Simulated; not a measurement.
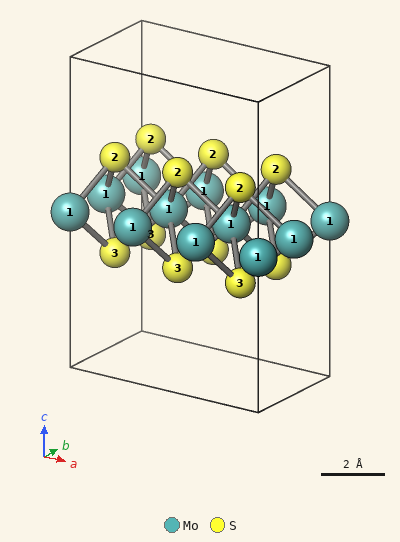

*The structure as given in the input (ball-and-stick view of the 3 × 2 repeat of the cell, with the vacuum cut short, seen slightly off an axis; atoms are numbered from 1 in the order of the input). An atom can appear more than once, as a periodic image.*

Near neighbours in the periodic cell (some may lie outside the picture): Mo has 6 S at 2.41 Å; S has 3 Mo at 2.41 Å.

# Geometry relaxation of MoS$_{2}$ (part 1 of 3)

The run: geometry relaxation of MoS$_{2}$ (3 atoms in the cell). Method and program: DFT PBE+D3(BJ), scalar-relativistic, plane waves, PAW, PAW set soft_1, no spin polarisation.

The structure derives from a Materials Project entry. Figures and captions count atoms from 1; the log counts them from 0 in places.

### Input
```yaml
crystal:
  lattice:
    - [3.1841260822, 0.0, 0.0]
    - [-1.5920630411, 2.757534076, 0.0]
    - [0.0, 0.0, 17.33459995]
  atoms:
    - { symbol: Mo, position: [0.0, 0.0, 0.0] }
    - { symbol: S, position: [0.33333333, 0.66666667, 0.08949298] }
    - { symbol: S, position: [0.33333333, 0.66666667, 0.91050702] }
basis:
  ecutwfc: 420
kpoints:
  mp_grid: { grid: [12, 12, 2] }
hamiltonian:
  xc: pbe
  pseudopotentials: { kind: paw, paw: { folder: soft_1 } }
  dispersion: d3bj
scf:
  occupations: { method: gaussian, width: 0.02 }
output:
  forces: true
  stress: true
  eigenvalues: true
  write_density: true
  write_potential: true
  elf: true
  volumetric_format: npy
relax:
  adjacent_minimum: "off"
  f_tol: 0.005
  max_steps: 80
  cell: { stress_tol: 0.05 }
```

Run on 2 threads of Arm Neoverse V1, 24 GiB of memory available, shared host.

Launch command:
```bash
dft run input.yaml --threads 2 --pin off --max-ram 4096MiB --backend cpu --events-out ev --progress --plain --runs-dir out
```

### Output
```
Engine: dft, aarch64-unknown-linux-gnu
Pseudopotentials: kind: paw
Pseudopotential: Mo, paw, valence charge 14, recommended cutoff 420 eV (normal), [file]
Pseudopotential: S, paw, valence charge 6, recommended cutoff 420 eV (normal), [file]
Functional definition: PBE
  parameter kappa = 0.804
  parameter beta = 0.06672455060314922
  exchange = pbe_x(kappa = kappa, mu = beta*pi^2/3)
  correlation = pbe_c(beta = beta)
Crystal: 3 atoms, lattice volume = 152.204 Å³
Basis set: ecut = 420 eV, 3021 PW (Γ), exchange–correlation on 48×48×240 points (8 copies of the dense FFT grid, shifted against one another)
Bands: 17, of which v1, the nominal top of the filled ones, is band 13 counted from 1 (12 counted from 0)
Symmetry: 12 space group operations
Space group: P-6m2 (ITA 187), of the structure as read, at distance tolerance 5.3e-5 Å
k-points: 38 of 288 (time reversal used)
Non-local potential: Mo, projectors of the file, l = 0: 3, l = 1: 2, l = 2: 2, l = 3: 1
Non-local potential: S, projectors of the file, l = 0: 2, l = 1: 2, l = 2: 1
PAW form: soft (Blöchl's): semilocal exchange-correlation on the pseudo side does not see the compensation charge
PAW one-centre angular grid: Mo, 590 points (default); XC on 64 Gauss nodes
PAW one-centre angular grid: S, 110 points (default); XC on 64 Gauss nodes
Initial density: superposition of atomic densities (neutral atoms: chi_scale 0, normalization atom)
Initial wavefunctions: pseudopotential atomic-orbital guess
Functional: x = pbe(κ = 0.804, μ = 0.2195149727645171), c = pbe(β = 0.06672455060314922)
SCF iter   1: F=—  HF=-6765.279009 eV  |F-HF|=—  |Δ(HF+E_count)|=         —  Δρ=5.30e-2  dr2=6.66e0  ethr=3.10e-3  ⟨swp⟩=11.6  Hψ=5359  notcnv=0
preconditioner: auto → none  [insulator: Δε(μ)=1.823 eV  Ē_g=8.918 eV  σ=0.020 eV  W_gap=1.00  n_scr=10 (ndim 8)  ℏωp=12.8 eV  f_vac=0.607  D(μ)=0.00/eV (n_scr^D=0)  ε∞_Penn≈3.1]
SCF iter   2: F=—  HF=-6766.964335 eV  |F-HF|=—  |Δ(HF+E_count)|=    1.69e0  Δρ=7.71e-2  dr2=2.53e1  ethr=3.10e-3  ⟨swp⟩=4.4  Hψ=2207  notcnv=0  recentre
SCF iter   3: F=—  HF=-6764.092514 eV  |F-HF|=—  |Δ(HF+E_count)|=    2.87e0  Δρ=2.64e-2  dr2=1.66e0  ethr=3.10e-3  ⟨swp⟩=4.7  Hψ=2031  notcnv=0
SCF iter   4: F=—  HF=-6763.797085 eV  |F-HF|=—  |Δ(HF+E_count)|=   2.95e-1  Δρ=7.08e-3  dr2=3.51e-2  ethr=3.10e-3  ⟨swp⟩=3.5  Hψ=1565  notcnv=0
SCF iter   5: F=—  HF=-6763.793286 eV  |F-HF|=—  |Δ(HF+E_count)|=   3.80e-3  Δρ=1.30e-3  dr2=4.01e-3  ethr=1.35e-4  ⟨swp⟩=2.6  Hψ=1155  notcnv=0
SCF iter   6: F=—  HF=-6763.792492 eV  |F-HF|=—  |Δ(HF+E_count)|=   7.95e-4  Δρ=1.89e-4  dr2=3.86e-5  ethr=1.54e-5  ⟨swp⟩=2.2  Hψ=1133  notcnv=0
SCF iter   7: F=—  HF=-6763.792448 eV  |F-HF|=—  |Δ(HF+E_count)|=   4.38e-5  Δρ=3.73e-5  dr2=1.26e-6  ethr=1.48e-7  ⟨swp⟩=2.4  Hψ=1188  notcnv=0
SCF iter   8: F=—  HF=-6763.792448 eV  |F-HF|=—  |Δ(HF+E_count)|=   1.55e-7  Δρ=1.02e-5  dr2=1.57e-7  ethr=3.85e-10  ⟨swp⟩=14.1  Hψ=6252  notcnv=0
SCF iter   9: F=-6763.792448 eV  HF=-6763.792448 eV  |F-HF|=1.64e-9  |Δ(HF+E_count)|=   5.77e-9  Δρ=1.16e-6  dr2=2.45e-9  ethr=3.85e-10  ⟨swp⟩=10.8  Hψ=4701  notcnv=0
SCF 1 converged in 9 iterations: F = -6763.792448 eV  dr2 = 2.45e-9
  greatest PAW one-centre occupation: 0.999 electrons in one spin orbital (limit 2), on the Mo atom at site 0 (counted from 0), in its partial waves of l = 0
relax step   1: F+E_penalty+E_count = -6763.79244792 eV  Δ(F+E_penalty+E_count) = +0.000e0 eV  max|allowed force component| = 1.163e-1 eV/Å  Δτ_max = 0.0000 Å  P = -0.394 GPa  Ω = 152.204 Å³  (9 SCF iters, dr2 threshold 1.00e-7 eV, accepted)
Crystal: 3 atoms, lattice volume = 146.907 Å³
Basis set: ecut = 420 eV, 2829 PW (Γ), exchange–correlation on 48×48×240 points (8 copies of the dense FFT grid, shifted against one another)
Initial density: handed on by an earlier stage of this run
Initial wavefunctions: those handed on with the density
iter 1 solved again at ethr=2.84e-5 eV; its pass at ethr=3.10e-3 eV (dr2=7.38e-3 eV) is discarded
SCF iter   1: F=—  HF=-6763.794204 eV  |F-HF|=—  |Δ(HF+E_count)|=         —  Δρ=2.06e-3  dr2=7.81e-3  ethr=2.84e-5  ⟨swp⟩=3.3  Hψ=5824  notcnv=0
preconditioner: auto → none  [insulator: Δε(μ)=1.844 eV  Ē_g=8.144 eV  σ=0.020 eV  W_gap=1.00  n_scr=10 (ndim 8)  ℏωp=13.0 eV  f_vac=0.612  D(μ)=0.00/eV (n_scr^D=0)  ε∞_Penn≈3.5]
SCF iter   2: F=—  HF=-6763.792650 eV  |F-HF|=—  |Δ(HF+E_count)|=   1.55e-3  Δρ=1.10e-3  dr2=3.82e-3  ethr=2.84e-5  ⟨swp⟩=3.7  Hψ=1394  notcnv=0
SCF iter   3: F=—  HF=-6763.793196 eV  |F-HF|=—  |Δ(HF+E_count)|=   5.46e-4  Δρ=1.35e-3  dr2=7.93e-3  ethr=1.47e-5  ⟨swp⟩=2.9  Hψ=1140  notcnv=0
SCF iter   4: F=—  HF=-6763.792164 eV  |F-HF|=—  |Δ(HF+E_count)|=   1.03e-3  Δρ=4.44e-4  dr2=2.09e-4  ethr=1.47e-5  ⟨swp⟩=2.3  Hψ=1068  notcnv=0
SCF iter   5: F=—  HF=-6763.792155 eV  |F-HF|=—  |Δ(HF+E_count)|=   8.86e-6  Δρ=6.08e-5  dr2=2.60e-6  ethr=8.03e-7  ⟨swp⟩=2.1  Hψ=1009  notcnv=0
SCF iter   6: F=—  HF=-6763.792157 eV  |F-HF|=—  |Δ(HF+E_count)|=   1.64e-6  Δρ=1.92e-5  dr2=3.47e-7  ethr=9.98e-9  ⟨swp⟩=2.6  Hψ=1211  notcnv=0
SCF iter   7: F=-6763.792157 eV  HF=-6763.792157 eV  |F-HF|=2.24e-8  |Δ(HF+E_count)|=   7.43e-8  Δρ=3.12e-6  dr2=2.88e-8  ethr=1.15e-9  ⟨swp⟩=13.9  Hψ=6123  notcnv=0
SCF 2 converged in 7 iterations: F = -6763.792157 eV  dr2 = 2.88e-8
relax step   2: F+E_penalty+E_count = -6763.79215675 eV  Δ(F+E_penalty+E_count) = +2.912e-4 eV  max|allowed force component| = 2.495e-1 eV/Å  Δτ_max = 0.0382 Å  P = +0.064 GPa  Ω = 146.907 Å³  energy of the carried Pulay correction = +3.456e-4 eV  (7 SCF iters, dr2 threshold 3.00e-7 eV, rejected (line search))
[... from here on the SCF iterations and repeated set-up lines of each step are left out, up to the last step ...]
SCF 3 converged in 9 iterations: F = -6763.801465 eV  dr2 = 2.54e-11
relax step   3: F+E_penalty+E_count = -6763.80146490 eV  Δ(F+E_penalty+E_count) = -9.017e-3 eV  max|allowed force component| = 9.146e-4 eV/Å  Δτ_max = 0.0154 Å  P = -0.062 GPa  Ω = 149.582 Å³  energy of the carried Pulay correction = +1.695e-4 eV  (9 SCF iters, accepted)
SCF 4 converged in 6 iterations: F = -6763.801566 eV  dr2 = 2.83e-9
relax step   4: F+E_penalty+E_count = -6763.80156636 eV  Δ(F+E_penalty+E_count) = -1.015e-4 eV  max|allowed force component| = 1.036e-3 eV/Å  Δτ_max = 0.0015 Å  P = +0.000 GPa  Ω = 149.250 Å³  energy of the carried Pulay correction = +1.912e-4 eV  (6 SCF iters, dr2 threshold 1.95e-8 eV, accepted)
SCF 5 converged in 6 iterations: F = -6763.801573 eV  dr2 = 1.57e-11
relax step   5: F+E_penalty+E_count = -6763.80157309 eV  Δ(F+E_penalty+E_count) = -6.732e-6 eV  max|allowed force component| = 6.729e-5 eV/Å  Δτ_max = 0.0006 Å  P = -0.002 GPa  Ω = 149.202 Å³  energy of the carried Pulay correction = +1.944e-4 eV  (6 SCF iters, accepted)
SCF 6 converged in 9 iterations: F = -6763.801982 eV  dr2 = 4.17e-12
relax step   6: F+E_penalty+E_count = -6763.80198227 eV  Δ(F+E_penalty+E_count) = -4.092e-4 eV  max|allowed force component| = 1.677e-2 eV/Å  Δτ_max = 0.0352 Å  P = -0.055 GPa  Ω = 146.070 Å³  energy of the carried Pulay correction = +4.013e-4 eV  (9 SCF iters, accepted)
SCF 7 converged in 7 iterations: F = -6763.802735 eV  dr2 = 1.02e-8
relax step   7: F+E_penalty+E_count = -6763.80273470 eV  Δ(F+E_penalty+E_count) = -7.524e-4 eV  max|allowed force component| = 7.370e-2 eV/Å  Δτ_max = 0.0790 Å  P = +0.121 GPa  Ω = 138.803 Å³  energy of the carried Pulay correction = +8.987e-4 eV  (7 SCF iters, dr2 threshold 1.76e-8 eV, accepted)
SCF 8 converged in 6 iterations: F = -6763.802568 eV  dr2 = 1.57e-7
relax step   8: F+E_penalty+E_count = -6763.80256759 eV  Δ(F+E_penalty+E_count) = +1.671e-4 eV  max|allowed force component| = 1.436e-3 eV/Å  Δτ_max = 0.0341 Å  P = -0.008 GPa  Ω = 141.970 Å³  energy of the carried Pulay correction = +6.789e-4 eV  (6 SCF iters, dr2 threshold 3.00e-7 eV, accepted)
SCF 9 converged in 9 iterations: F = -6763.802922 eV  dr2 = 2.65e-12
relax step   9: F+E_penalty+E_count = -6763.80292190 eV  Δ(F+E_penalty+E_count) = -3.543e-4 eV  max|allowed force component| = 1.670e-2 eV/Å  Δτ_max = 0.0296 Å  P = +0.022 GPa  Ω = 139.402 Å³  energy of the carried Pulay correction = +8.568e-4 eV  (9 SCF iters, accepted)
SCF 10 converged in 7 iterations: F = -6763.803027 eV  dr2 = 9.65e-9
relax step  10: F+E_penalty+E_count = -6763.80302652 eV  Δ(F+E_penalty+E_count) = -1.046e-4 eV  max|allowed force component| = 1.389e-1 eV/Å  Δτ_max = 0.0844 Å  P = +0.329 GPa  Ω = 132.080 Å³  energy of the carried Pulay correction = +1.382e-3 eV  (7 SCF iters, dr2 threshold 1.74e-8 eV, rejected (line search))
SCF 11 converged in 9 iterations: F = -6763.803213 eV  dr2 = 2.23e-11
relax step  11: F+E_penalty+E_count = -6763.80321255 eV  Δ(F+E_penalty+E_count) = -2.907e-4 eV  max|allowed force component| = 1.373e-2 eV/Å  Δτ_max = 0.0239 Å  P = +0.015 GPa  Ω = 137.463 Å³  energy of the carried Pulay correction = +9.932e-4 eV  (9 SCF iters, accepted)
SCF 12 converged in 7 iterations: F = -6763.803730 eV  dr2 = 3.55e-9
relax step  12: F+E_penalty+E_count = -6763.80372995 eV  Δ(F+E_penalty+E_count) = -5.174e-4 eV  max|allowed force component| = 3.512e-2 eV/Å  Δτ_max = 0.0457 Å  P = +0.078 GPa  Ω = 133.724 Å³  energy of the carried Pulay correction = +1.261e-3 eV  (7 SCF iters, dr2 threshold 1.18e-8 eV, accepted)
SCF 13 converged in 7 iterations: F = -6763.803977 eV  dr2 = 6.03e-9
relax step  13: F+E_penalty+E_count = -6763.80397659 eV  Δ(F+E_penalty+E_count) = -2.466e-4 eV  max|allowed force component| = 1.201e-1 eV/Å  Δτ_max = 0.0691 Å  P = +0.258 GPa  Ω = 128.294 Å³  energy of the carried Pulay correction = +1.664e-3 eV  (7 SCF iters, dr2 threshold 7.71e-8 eV, rejected (line search))
SCF 14 converged in 9 iterations: F = -6763.804171 eV  dr2 = 2.88e-12
relax step  14: F+E_penalty+E_count = -6763.80417124 eV  Δ(F+E_penalty+E_count) = -4.413e-4 eV  max|allowed force component| = 2.592e-2 eV/Å  Δτ_max = 0.0343 Å  P = +0.072 GPa  Ω = 131.163 Å³  energy of the carried Pulay correction = +1.449e-3 eV  (9 SCF iters, accepted)
SCF 15 converged in 7 iterations: F = -6763.804627 eV  dr2 = 2.42e-9
relax step  15: F+E_penalty+E_count = -6763.80462730 eV  Δ(F+E_penalty+E_count) = -4.561e-4 eV  max|allowed force component| = 3.394e-2 eV/Å  Δτ_max = 0.0374 Å  P = +0.051 GPa  Ω = 128.524 Å³  energy of the carried Pulay correction = +1.646e-3 eV  (7 SCF iters, dr2 threshold 4.20e-8 eV, accepted)
SCF 16 converged in 7 iterations: F = -6763.805422 eV  dr2 = 5.92e-9
relax step  16: F+E_penalty+E_count = -6763.80542218 eV  Δ(F+E_penalty+E_count) = -7.949e-4 eV  max|allowed force component| = 4.009e-2 eV/Å  Δτ_max = 0.0603 Å  P = +0.091 GPa  Ω = 124.320 Å³  energy of the carried Pulay correction = +1.968e-3 eV  (7 SCF iters, dr2 threshold 7.20e-8 eV, accepted)
SCF 17 converged in 7 iterations: F = -6763.806806 eV  dr2 = 1.19e-8
relax step  17: F+E_penalty+E_count = -6763.80680588 eV  Δ(F+E_penalty+E_count) = -1.384e-3 eV  max|allowed force component| = 5.515e-2 eV/Å  Δτ_max = 0.0971 Å  P = +0.097 GPa  Ω = 118.214 Å³  energy of the carried Pulay correction = +2.454e-3 eV  (7 SCF iters, dr2 threshold 1.00e-7 eV, accepted)
SCF 18 converged in 7 iterations: F = -6763.809107 eV  dr2 = 2.34e-8
relax step  18: F+E_penalty+E_count = -6763.80910750 eV  Δ(F+E_penalty+E_count) = -2.302e-3 eV  max|allowed force component| = 5.502e-5 eV/Å  Δτ_max = 0.1294 Å  P = -0.111 GPa  Ω = 111.271 Å³  energy of the carried Pulay correction = +3.033e-3 eV  (7 SCF iters, dr2 threshold 1.90e-7 eV, accepted)
SCF 19 converged in 7 iterations: F = -6763.798375 eV  dr2 = 1.57e-8
relax step  19: F+E_penalty+E_count = -6763.79837483 eV  Δ(F+E_penalty+E_count) = +1.073e-2 eV  max|allowed force component| = 5.275e-1 eV/Å  Δτ_max = 0.1155 Å  P = +1.572 GPa  Ω = 103.297 Å³  energy of the carried Pulay correction = +3.738e-3 eV  (7 SCF iters, dr2 threshold 5.11e-8 eV, rejected (line search))
SCF 20 converged in 9 iterations: F = -6763.810492 eV  dr2 = 4.93e-12
relax step  20: F+E_penalty+E_count = -6763.81049184 eV  Δ(F+E_penalty+E_count) = -1.384e-3 eV  max|allowed force component| = 3.502e-2 eV/Å  Δτ_max = 0.0739 Å  P = -0.227 GPa  Ω = 107.652 Å³  energy of the carried Pulay correction = +3.348e-3 eV  (9 SCF iters, accepted)
SCF 21 converged in 7 iterations: F = -6763.812399 eV  dr2 = 7.98e-9
relax step  21: F+E_penalty+E_count = -6763.81239891 eV  Δ(F+E_penalty+E_count) = -1.907e-3 eV  max|allowed force component| = 3.633e-2 eV/Å  Δτ_max = 0.0721 Å  P = -0.002 GPa  Ω = 103.890 Å³  energy of the carried Pulay correction = +3.684e-3 eV  (7 SCF iters, dr2 threshold 1.33e-7 eV, accepted)
SCF 22 converged in 7 iterations: F = -6763.814496 eV  dr2 = 1.42e-8
relax step  22: F+E_penalty+E_count = -6763.81449566 eV  Δ(F+E_penalty+E_count) = -2.097e-3 eV  max|allowed force component| = 1.661e-1 eV/Å  Δτ_max = 0.1196 Å  P = +0.582 GPa  Ω = 97.940 Å³  energy of the carried Pulay correction = +4.236e-3 eV  (7 SCF iters, dr2 threshold 8.25e-8 eV, accepted)
SCF 23 converged in 7 iterations: F = -6763.464978 eV  dr2 = 1.15e-7
relax step  23: F+E_penalty+E_count = -6763.46497816 eV  Δ(F+E_penalty+E_count) = +3.495e-1 eV  max|allowed force component| = 1.275e0 eV/Å  Δτ_max = 0.0355 Å  P = +1.578 GPa  Ω = 94.955 Å³  energy of the carried Pulay correction = +4.523e-3 eV  (7 SCF iters, dr2 threshold 3.00e-7 eV, rejected (line search))
SCF 24 converged in 10 iterations: F = -6763.816593 eV  dr2 = 3.52e-12
relax step  24: F+E_penalty+E_count = -6763.81659295 eV  Δ(F+E_penalty+E_count) = -2.097e-3 eV  max|allowed force component| = 1.520e-1 eV/Å  Δτ_max = 0.0578 Å  P = +0.543 GPa  Ω = 95.659 Å³  energy of the carried Pulay correction = +4.455e-3 eV  (10 SCF iters, accepted)
SCF 25 converged in 7 iterations: F = -6763.821088 eV  dr2 = 6.63e-9
relax step  25: F+E_penalty+E_count = -6763.82108765 eV  Δ(F+E_penalty+E_count) = -4.495e-3 eV  max|allowed force component| = 6.814e-3 eV/Å  Δτ_max = 0.0960 Å  P = -0.019 GPa  Ω = 92.617 Å³  energy of the carried Pulay correction = +4.752e-3 eV  (7 SCF iters, dr2 threshold 3.00e-7 eV, accepted)
SCF 26 converged in 7 iterations: F = -6763.825153 eV  dr2 = 1.26e-8
relax step  26: F+E_penalty+E_count = -6763.82515344 eV  Δ(F+E_penalty+E_count) = -4.066e-3 eV  max|allowed force component| = 2.427e-1 eV/Å  Δτ_max = 0.1367 Å  P = +0.659 GPa  Ω = 87.230 Å³  energy of the carried Pulay correction = +5.298e-3 eV  (7 SCF iters, dr2 threshold 3.54e-8 eV, accepted)
SCF 27 converged in 7 iterations: F = -6763.829440 eV  dr2 = 2.10e-8
relax step  27: F+E_penalty+E_count = -6763.82944005 eV  Δ(F+E_penalty+E_count) = -4.287e-3 eV  max|allowed force component| = 4.914e-1 eV/Å  Δτ_max = 0.1946 Å  P = +1.409 GPa  Ω = 80.726 Å³  energy of the carried Pulay correction = +5.988e-3 eV  (7 SCF iters, dr2 threshold 3.00e-7 eV, accepted)
SCF 28 converged in 7 iterations: F = -6763.848805 eV  dr2 = 1.80e-8
```
